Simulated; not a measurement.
# Cs2HgSe2 (Pbam): G0W0 against the exchange fraction of its start, part 2 of 2

Wanted: the sensitivity of G0W0 for Cs2HgSe2 (Pbam) to the exact-exchange fraction.

G0W0 on a series of starts, plane waves, PAW. Known limits of the many-body steps: not at the basis limit; no spin-orbit coupling; coarse k mesh.

So far. Step 4 (Start PBE with 35 % screened exact exchange): Against the run with 2×2×4 mesh, 1043 empty bands, screening to 110 eV, PAW set soft_1 files on PBE with 30 % screened exact exchange, the gap moves by +0.08 eV, while the start moved by +0.19 eV.

## (5) Start PBE with 40 % screened exact exchange

This step: G0W0 on PBE with a share 0.4 of screened exact exchange (omega 0.2078 1/A), plane waves, PAW; PAW set soft_1.

Input file input.yaml:

```yaml
crystal:
  lattice:
    - [8.1849, 0.0, 0.0]
    - [0.0, 10.3302, 0.0]
    - [0.0, 0.0, 4.7112]
  atoms:
    - { symbol: Cs, position: [0.39222, 0.83311, 0.5] }
    - { symbol: Cs, position: [0.60778, 0.16689, 0.5] }
    - { symbol: Cs, position: [0.89222, 0.66689, 0.5] }
    - { symbol: Cs, position: [0.10778, 0.33311, 0.5] }
    - { symbol: Hg, position: [0.5, 0.5, 0.0] }
    - { symbol: Hg, position: [0.0, 0.0, 0.0] }
    - { symbol: Se, position: [0.23025, 0.59445, 0.0] }
    - { symbol: Se, position: [0.76975, 0.40555, 0.0] }
    - { symbol: Se, position: [0.73025, 0.90555, 0.0] }
    - { symbol: Se, position: [0.26975, 0.09445, 0.0] }
kpoints:
  mp_grid: { grid: [2, 2, 4] }
hamiltonian:
  xc:
    exchange: pbe
    correlation: pbe
    exx: { coeff: 0.4, omega: 0.2078 }
  pseudopotentials: { kind: paw, paw: { folder: soft_1 } }
scf:
  occupations: { method: fixed }
gw:
  n_empty_bands: 1043
  ecut_chi: 110.0
  qp_bands: [v3, c3]
  qp_kpoints: band_edges
  screening: { model: contour_deformation }
```

Run with:

```sh
> dft run input.yaml --threads 2 --pin off --max-ram 92160MiB --backend cuda --events-out ev --progress --plain --runs-dir out --devices 1 --max-vram 13GiB
```

Numbers of over 12 decimals in the logs are rounded to 6 here.

Output:

```text
GPUs: using 1 of 1 available (devices: 1).
[...]
GPU FFT provider: cuFFT
GPU libraries: cuBLAS 13.8.2, cuFFT 12.4.0, cuSOLVER 12.3.4
Crystal: 10 atoms, lattice volume = 398.340 Å³
Basis set: ecut = 420 eV, 7743 PW (Γ)
Bands: 84, of which v1, the nominal top of the filled ones, is band 70 counted from 1 (69 counted from 0)
Symmetry: 8 space group operations
[...]
k-points: 12 of 16
[...]
1    68      3.6542   -17.0928     1.6624   -15.0973  0.7989     3.3196     3.3211  root
     1    69      3.8064   -17.2222     1.6356   -15.2502  0.8011     3.4685     3.4700  root
[...]
11    70      4.0565   -17.5307     1.5981   -15.6057  0.8026     3.7284     3.7297  root
    11    71      7.8571    -4.6194    -2.8522    -7.6530  0.8506     8.0388     8.0385  root
    11    72      7.8571    -4.6194    -2.8522    -7.6530  0.8506     8.0388     8.0385  root
    11    73      9.0017    -9.4571    -3.1469   -13.0579  0.8332     9.4576     9.4557  root
[key lines of the parts left out:]
Free energy (F): -72252.484698 eV
Fermi energy:    4.173452 eV
```

The job ended after 8.4 min (1 × NVIDIA H100 80GB HBM3 (shared by 6 runs) with 2 threads of AMD EPYC 7R13 (Zen 3), shared host; peak memory 5.7 GiB).

This step gave:

```
bands summed                                 : 1113
RPA ε∞ on this mesh (eigenvalues)            : 2.693, 2.879, 3.534
plane waves in the screening matrix          : 1017
G0W0 gap on the mesh                         : 4.119 eV
k of the valence top                         : -0.5, 0, 0
k of the conduction bottom                   : 0, 0, 0
starting gap on the mesh                     : 3.445 eV
least direct G0W0 gap on the computed points : 4.159 eV
```

Against the run with 2×2×4 mesh, 1043 empty bands, screening to 110 eV, PAW set soft_1 files on PBE with 35 % screened exact exchange, the gap moves by +0.07 eV, while the start moved by +0.19 eV.

## (6) Start PBE with 60 % screened exact exchange

This step: G0W0 on PBE with a share 0.6 of screened exact exchange (omega 0.2078 1/A), plane waves, PAW; PAW set soft_1.

Changes to input.yaml since step 5:

```diff
@@ -22,3 +22,3 @@
     correlation: pbe
-    exx: { coeff: 0.4, omega: 0.2078 }
+    exx: { coeff: 0.6, omega: 0.2078 }
   pseudopotentials: { kind: paw, paw: { folder: soft_1 } }
```

Output:

```text
GPUs: using 1 of 1 available (devices: 1).
[...]
GPU FFT provider: cuFFT
GPU libraries: cuBLAS 13.8.2, cuFFT 12.4.0, cuSOLVER 12.3.4
Crystal: 10 atoms, lattice volume = 398.340 Å³
Basis set: ecut = 420 eV, 7743 PW (Γ)
Bands: 84, of which v1, the nominal top of the filled ones, is band 70 counted from 1 (69 counted from 0)
Symmetry: 8 space group operations
[...]
k-points: 12 of 16
[...]
1    68      3.0997   -17.0960     1.4957   -15.6819  0.8190     3.1812     3.1813  root
     1    69      3.2572   -17.2164     1.4726   -15.8197  0.8207     3.3329     3.3330  root
[...]
11    70      3.5166   -17.5009     1.4406   -16.1392  0.8220     3.5954     3.5955  root
    11    71      8.0078    -4.4264    -2.7572    -7.3118  0.8653     8.1361     8.1360  root
    11    72      8.0078    -4.4264    -2.7572    -7.3118  0.8653     8.1361     8.1360  root
    11    73      9.3378    -9.0226    -3.0348   -12.3620  0.8503     9.6430     9.6423  root
[key lines of the parts left out:]
Free energy (F): -72279.286550 eV
Fermi energy:    3.642470 eV
```

The job ended after 7 min (1 × NVIDIA H100 80GB HBM3 (shared by 6 runs) with 2 threads; peak memory 5.6 GiB; 9.8 min of CPU time).

Numbers from this step:

```yaml
bands_summed: 1113
rpa_eps_infinity_on_this_mesh_eigenvalues: 2.497, 2.649, 3.192
plane_waves_in_the_screening_matrix: 1017
g0w0_gap_on_the_mesh: 4.396 eV
k_of_the_valence_top: -0.5, 0, 0
k_of_the_conduction_bottom: 0, 0, 0
starting_gap_on_the_mesh: 4.210 eV
least_direct_g0w0_gap_on_the_computed_points: 4.438 eV
```

Against the run with 2×2×4 mesh, 1043 empty bands, screening to 110 eV, PAW set soft_1 files on PBE with 40 % screened exact exchange, the gap moves by +0.28 eV, while the start moved by +0.76 eV.

## (7) The series

All with 2×2×4 mesh, 1043 empty bands, screening to 110 eV, PAW set soft_1 files. The hybrids mix exact exchange into PBE, at short range alone; the row at zero is PBE. Times are wall times on 1 × NVIDIA H100 80GB HBM3 (shared by 6 runs) with 2 threads of AMD EPYC 7R13 (Zen 3), shared host, good to a factor of about two.

| exact-exchange fraction | starting gap (eV) | G0W0 gap (eV) | shift (eV) | mean RPA ε∞ | time |
| --- | --- | --- | --- | --- | --- |
| 0 | 2.00 | 3.45 | +1.44 | 3.83 | 5.4 min |
| 0.3 | 3.07 | 3.97 | +0.90 | 3.19 | 11 min |
| 0.35 | 3.26 | 4.04 | +0.79 | 3.11 | 11 min |
| 0.4 | 3.44 | 4.12 | +0.67 | 3.04 | 8.4 min |
| 0.6 | 4.21 | 4.40 | +0.19 | 2.78 | 7 min |

How the two edges are built up, in eV (the quasiparticle level is the starting level plus Σx plus Σc less Vxc):

| run | edge | start | Σx | Σc | Vxc | Z | QP |
| --- | --- | --- | --- | --- | --- | --- | --- |
| PBE | valence top | 5.17 | -17.60 | 1.97 | -14.66 | 0.75 | 4.19 |
| PBE | conduction bottom | 7.18 | -9.41 | -2.99 | -12.87 | 0.80 | 7.64 |
| PBE with 60 % screened exact exchange | valence top | 3.64 | -17.53 | 1.42 | -16.19 | 0.82 | 3.72 |
| PBE with 60 % screened exact exchange | conduction bottom | 7.85 | -8.11 | -2.79 | -11.17 | 0.86 | 8.12 |

For a hybrid start, Vxc holds its share of exact exchange.

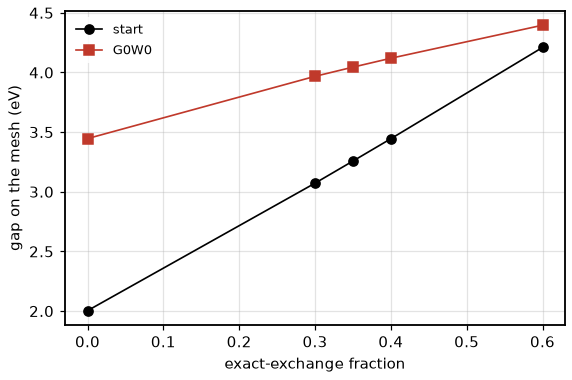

Starting and G0W0 gaps against the exact-exchange fraction.

## (8) Summary of results

| Property | Result |
| --- | --- |
| PBE | start 2.00 eV, G0W0 3.45 eV |
| PBE with 30 % screened exact exchange | start 3.07 eV, G0W0 3.97 eV |
| PBE with 35 % screened exact exchange | start 3.26 eV, G0W0 4.04 eV |
| PBE with 40 % screened exact exchange | start 3.44 eV, G0W0 4.12 eV |
| PBE with 60 % screened exact exchange | start 4.21 eV, G0W0 4.40 eV |
| known limits | not at the basis limit; no spin-orbit coupling; coarse k mesh |

**Reading.** From 0 to 0.6 the starting gap changes by +2.21 eV and the G0W0 gap by +0.95 eV, while the mean ε∞ goes from 3.83 to 2.78. The correction stays positive over the whole series, so no start here reproduces itself. Bands and cutoff are finite, so the gap is not at the basis limit. The miss can reach some tenths of an eV and take either sign; the mesh is an error of its own. The 2×2×4 mesh is coarse for this cell (its supercell is 16 Å along the shortest edge). The RPA ε∞ on it, from the PBE start, is 3.32, 3.61 and 4.58; such meshes misread the long-range screening, most where the gap is narrow. The many-body steps are scalar-relativistic: spin-orbit coupling is not in them.

[Paths, hosts, dates, memory and timing lines, banners, echoed tables and standing remarks are left out of the program output.]

[Logs are printed without paths, hosts, clocks, repeated set-up lines and the standing remarks that a program may print on its own settings, such as how far it seeks lower states.]

[Runs of the session that timed out or met a known fault of the program may be left out.]

[Cells called generated may have been cut or substituted from an entry of the Crystallography Open Database or the Materials Project.]

[Hosts, paths, dates, database ids (printed as entryN), source tags and the programs' standing remarks are cut or masked in the printed files.]
